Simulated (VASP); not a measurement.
## Run report: GaSb, single-point calculation

- system: GaSb (I-4m2, 2 atoms in the cell)
- method: DFT, plane waves, PAW, settings varied from a PBE run (VASP 6.6.1)

The structure derives from an entry of the Crystallography Open Database. The geometry comes from this level: r2SCAN (a point of a series of strains).

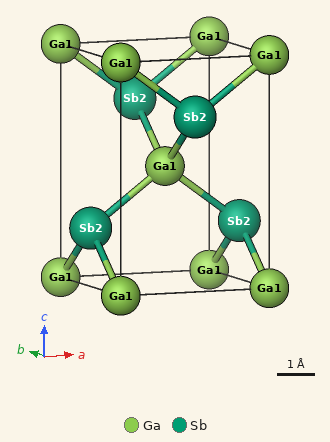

Figure 1. The input geometry (ball-and-stick view of the cell 2 times as large as that of the calculation, set on its symmetry axes, seen slightly off an axis; atoms are numbered from 1 in the order of the input).

**Summary**

```json
{"quantity": "outcome", "value": "converged"}
{"quantity": "space group (tolerance 0.01 Å)", "value": "I-4m2 (119)"}
{"quantity": "electrons treated", "value": "17.900"}
{"quantity": "free energy", "value": "−7.7808 eV"}
{"quantity": "Fermi energy", "value": "4.084 eV"}
{"quantity": "pressure", "value": "−2.36 GPa"}
{"quantity": "largest force (length of the vector)", "value": "under 0.001 eV/Å"}
{"quantity": "hardware", "value": "1 CPU thread, shared host"}
{"quantity": "wall time", "value": "46 s"}
{"quantity": "peak memory", "value": "0.21 GiB"}
```

Settings chosen away from the usual ones: NELECT changed by -0.1 from the neutral count; NELM = 54. These settings are looser than, or depart from, a standard set-up, so the numbers are not reference values for this system.

**INCAR**
```
ENCUT = 520.000000
SIGMA = 0.020000
EDIFF = 1.00e-07
GGA = PE
PREC = Accurate
IBRION = -1
ISIF = 2
ISMEAR = -1
NBANDS = 16
NSW = 0
LASPH = .TRUE.
LCHARG = .FALSE.
LWAVE = .FALSE.
LREAL = .FALSE.
NELECT = 17.9
NELM = 54
```

**KPOINTS**
```
KPOINTS created by Atomic Simulation Environment
0
Gamma
8 8 8
0 0 0
```

**POSCAR**
```
Ga Sb
 1.0000000000000000
     0.0000000000000000    3.1796291490000002    3.0658848221000001
     3.0658848221000001    0.0000000000000000    3.0658848221000001
     3.0658848221000001    3.1796291490000002    0.0000000000000000
 Ga  Sb
   1   1
Cartesian
  0.0000000000000000  0.0000000000000000  0.0000000000000000
  1.5329424110500001  1.5898145745000001  1.5329424110500001
```

Command:
```bash
mpirun -np 1 vasp_std
```

**OSZICAR**
```
N       E                     dE             d eps       ncg     rms          rms(c)
DAV:   1     0.802724794911E+02    0.80272E+02   -0.78754E+03  1928   0.126E+03
DAV:   2    -0.144286195346E+01   -0.81715E+02   -0.78562E+02  2256   0.292E+02
DAV:   3    -0.769192655565E+01   -0.62491E+01   -0.62242E+01  2264   0.645E+01
DAV:   4    -0.780259731701E+01   -0.11067E+00   -0.11065E+00  2440   0.959E+00
DAV:   5    -0.780525819370E+01   -0.26609E-02   -0.26608E-02  2432   0.131E+00    0.294E+00
DAV:   6    -0.778801096084E+01    0.17247E-01   -0.57391E-02  2680   0.393E+00    0.173E+00
DAV:   7    -0.777956775914E+01    0.84432E-02   -0.25768E-02  2176   0.137E+00    0.303E-01
DAV:   8    -0.778034604322E+01   -0.77828E-03   -0.34564E-03  2568   0.645E-01    0.621E-02
DAV:   9    -0.778074821983E+01   -0.40218E-03   -0.45719E-04  2256   0.139E-01    0.294E-02
DAV:  10    -0.778082498091E+01   -0.76761E-04   -0.68974E-05  2416   0.627E-02    0.866E-03
DAV:  11    -0.778083903215E+01   -0.14051E-04   -0.24652E-05  2256   0.412E-02    0.506E-03
DAV:  12    -0.778084036739E+01   -0.13352E-05   -0.22434E-06  2384   0.784E-03    0.197E-03
DAV:  13    -0.778084001738E+01    0.35001E-06   -0.20079E-07  2192   0.468E-03    0.290E-04
DAV:  14    -0.778083999885E+01    0.18537E-07   -0.87178E-09  1512   0.711E-04
   1 F= -.77808400E+01 E0= -.77804493E+01  d E =-.781392E-03
```

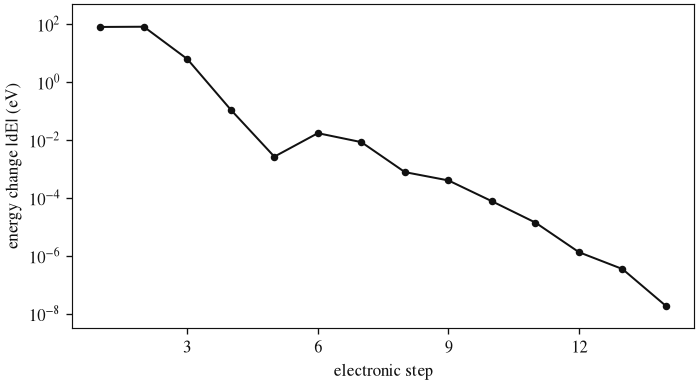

Figure 2. Convergence of the self-consistent field: energy change |dE| against the electronic step. It takes 14 electronic steps. The density is held fixed in the first few steps, and dE rises again when its update begins.

**Parts of OUTCAR**
```
k-points           NKPTS =     59   k-points in BZ     NKDIM =     59   number of bands    NBANDS=     16

   NELECT =      17.9000    total number of electrons

   dimension x,y,z NGX =    36 NGY =   32 NGZ =   36
   dimension x,y,z NGXF=    72 NGYF=   64 NGZF=   72

  energy-cutoff  :      520.00
  volume of cell :       59.77
      direct lattice vectors                 reciprocal lattice vectors
     0.000000000  3.179629149  3.065884822    -0.163085057  0.157251043  0.163085057
     3.065884822  0.000000000  3.065884822     0.163085057 -0.157251043  0.163085057
     3.065884822  3.179629149  0.000000000     0.163085057  0.157251043 -0.163085057

 k-points in reciprocal lattice and weights: KPOINTS created by Atomic Simulation Env
   0.00000000  0.00000000  0.00000000       0.002
   0.12500000  0.00000000  0.00000000       0.016
   0.25000000  0.00000000  0.00000000       0.016
   0.37500000  0.00000000  0.00000000       0.016
   0.50000000  0.00000000  0.00000000       0.008
   0.12500000  0.12500000  0.00000000       0.008
   0.25000000  0.12500000  0.00000000       0.031
   0.37500000  0.12500000  0.00000000       0.031
   0.50000000  0.12500000  0.00000000       0.031
  -0.37500000  0.12500000  0.00000000       0.031
  -0.25000000  0.12500000  0.00000000       0.031
  -0.12500000  0.12500000  0.00000000       0.016
   0.25000000  0.25000000  0.00000000       0.008
   0.37500000  0.25000000  0.00000000       0.031
   0.50000000  0.25000000  0.00000000       0.031
  -0.37500000  0.25000000  0.00000000       0.031
  -0.25000000  0.25000000  0.00000000       0.016
   0.37500000  0.37500000  0.00000000       0.008
   0.50000000  0.37500000  0.00000000       0.031
  -0.37500000  0.37500000  0.00000000       0.016
   0.50000000  0.50000000  0.00000000       0.004
   0.12500000  0.00000000  0.12500000       0.004
   0.25000000  0.00000000  0.12500000       0.016
   0.37500000  0.00000000  0.12500000       0.016
   0.50000000  0.00000000  0.12500000       0.016
  -0.37500000  0.00000000  0.12500000       0.016
  -0.25000000  0.00000000  0.12500000       0.016
  -0.12500000  0.00000000  0.12500000       0.008
   0.37500000  0.25000000  0.12500000       0.016
   0.50000000  0.25000000  0.12500000       0.031
  -0.37500000  0.25000000  0.12500000       0.016
   0.25000000  0.37500000  0.12500000       0.016
   0.50000000  0.37500000  0.12500000       0.016
  -0.37500000  0.37500000  0.12500000       0.031
  -0.25000000  0.37500000  0.12500000       0.016
   0.25000000  0.50000000  0.12500000       0.031
   0.37500000  0.50000000  0.12500000       0.016
  -0.37500000  0.50000000  0.12500000       0.008
   0.25000000 -0.37500000  0.12500000       0.031
   0.37500000 -0.37500000  0.12500000       0.031
   0.50000000 -0.37500000  0.12500000       0.008
   0.25000000 -0.25000000  0.12500000       0.031
   0.37500000 -0.25000000  0.12500000       0.016
   0.25000000 -0.12500000  0.12500000       0.016
   0.25000000  0.00000000  0.25000000       0.004
   0.37500000  0.00000000  0.25000000       0.016
   0.50000000  0.00000000  0.25000000       0.016
  -0.37500000  0.00000000  0.25000000       0.016
  -0.25000000  0.00000000  0.25000000       0.008
  -0.25000000  0.50000000  0.25000000       0.004
   0.37500000 -0.37500000  0.25000000       0.016
   0.37500000 -0.25000000  0.25000000       0.031
   0.50000000 -0.25000000  0.25000000       0.008
   0.37500000 -0.12500000  0.25000000       0.016
   0.37500000  0.00000000  0.37500000       0.004
   0.50000000  0.00000000  0.37500000       0.016
  -0.37500000  0.00000000  0.37500000       0.008
   0.50000000 -0.12500000  0.37500000       0.008
   0.50000000  0.00000000  0.50000000       0.002

 E-fermi :   4.0841

 k-point     1 :       0.0000    0.0000    0.0000
  band No.  band energies     occupation
      1     -10.5455      2.00000
      2     -10.5406      2.00000
      3     -10.5406      2.00000
      4     -10.5009      2.00000
      5     -10.4963      2.00000
      6      -6.7538      2.00000
      7       4.1472      0.08190
      8       4.2790      0.00012
      9       4.4926      0.00000
     10       4.4926      0.00000
     11       7.2131      0.00000
     12       7.2131      0.00000
     13       7.3183      0.00000
     14      10.2717      0.00000
     15      12.6466      0.00000
     16      13.2599      0.00000

 k-point     2 :       0.1250    0.0000    0.0000
  band No.  band energies     occupation
      1     -10.5466      2.00000
      2     -10.5413      2.00000
      3     -10.5391      2.00000
      4     -10.5011      2.00000
      5     -10.4963      2.00000
      6      -6.6029      2.00000
      7       2.3730      2.00000
      8       4.1082      0.46157
      9       4.2727      0.00016
     10       5.3072      0.00000
     11       7.5416      0.00000
     12       7.5515      0.00000
     13       7.8475      0.00000
     14      11.0577      0.00000
     15      12.0063      0.00000
     16      12.4405      0.00000

 k-point     3 :       0.2500    0.0000    0.0000
  band No.  band energies     occupation
      1     -10.5540      2.00000
      2     -10.5387      2.00000
      3     -10.5357      2.00000
      4     -10.5015      2.00000
      5     -10.4962      2.00000
      6      -6.1750      2.00000
      7       0.4744      2.00000
      8       3.6655      2.00000
      9       3.8785      1.99993
     10       5.1410      0.00000
     11       8.0431      0.00000
     12       8.0840      0.00000
     13       9.4677      0.00000
     14      11.6246      0.00000
     15      12.0218      0.00000
     16      12.1040      0.00000

 k-point     4 :       0.3750    0.0000    0.0000
  band No.  band energies     occupation
      1     -10.5619      2.00000
      2     -10.5357      2.00000
      3     -10.5327      2.00000
      4     -10.5014      2.00000
      5     -10.4956      2.00000
      6      -5.5890      2.00000
      7      -1.0512      2.00000
      8       3.3298      2.00000
      9       3.5837      2.00000
     10       4.8578      0.00000
     11       8.1586      0.00000
     12       8.2942      0.00000
     13      11.0662      0.00000
     14      11.7153      0.00000
     15      12.8696      0.00000
     16      13.0159      0.00000

 k-point     5 :       0.5000    0.0000    0.0000
  band No.  band energies     occupation
      1     -10.5652      2.00000
      2     -10.5346      2.00000
      3     -10.5317      2.00000
      4     -10.5013      2.00000
      5     -10.4952      2.00000
      6      -5.2471      2.00000
      7      -1.7138      2.00000
      8       3.2096      2.00000
      9       3.4791      2.00000
     10       4.7507      0.00000
     11       8.1369      0.00000
     12       8.2994      0.00000
     13      11.0071      0.00000
     14      13.4869      0.00000
     15      14.0830      0.00000
     16      14.1570      0.00000

 [... the levels of 53 k-points are left out ...]

 k-point    59 :       0.5000    0.0000    0.5000
  band No.  band energies     occupation
      1     -10.5808      2.00000
      2     -10.5204      2.00000
      3     -10.5204      2.00000
      4     -10.5045      2.00000
      5     -10.4979      2.00000
      6      -4.5679      2.00000
      7      -2.2802      2.00000
      8       2.1556      2.00000
      9       2.1556      2.00000
     10       5.5945      0.00000
     11       5.9596      0.00000
     12      12.8076      0.00000
     13      12.8076      0.00000
     14      14.0536      0.00000
     15      14.8387      0.00000
     16      15.6147      0.00000

  Total       -0.6947875     -1.2491559     -0.6947875      0.0000000     -0.0000000      0.0000000
  in kB      -18.6227758    -33.4818228    -18.6227758      0.0000000     -0.0000000      0.0000000
  external PRESSURE =     -23.5757914 kB  Pullay stress =       0.0000000 kB

 POSITION                                       TOTAL-FORCE (eV/Angst)
 -----------------------------------------------------------------------------------
      0.00000      0.00000      0.00000        -0.000000      0.000000      0.000000
      1.53294      1.58981      1.53294         0.000000     -0.000000     -0.000000
 -----------------------------------------------------------------------------------
    total drift:                                0.000005     -0.000004      0.000005

  FREE ENERGIE OF THE ION-ELECTRON SYSTEM (eV)
  ---------------------------------------------------
  free  energy   TOTEN  =        -7.7808399988 eV

  energy  without entropy=       -7.7800586064  energy(sigma->0) =       -7.78044930
```

Hardware used: one MPI rank of Intel Xeon Platinum 8488C. The machine was shared with other jobs.
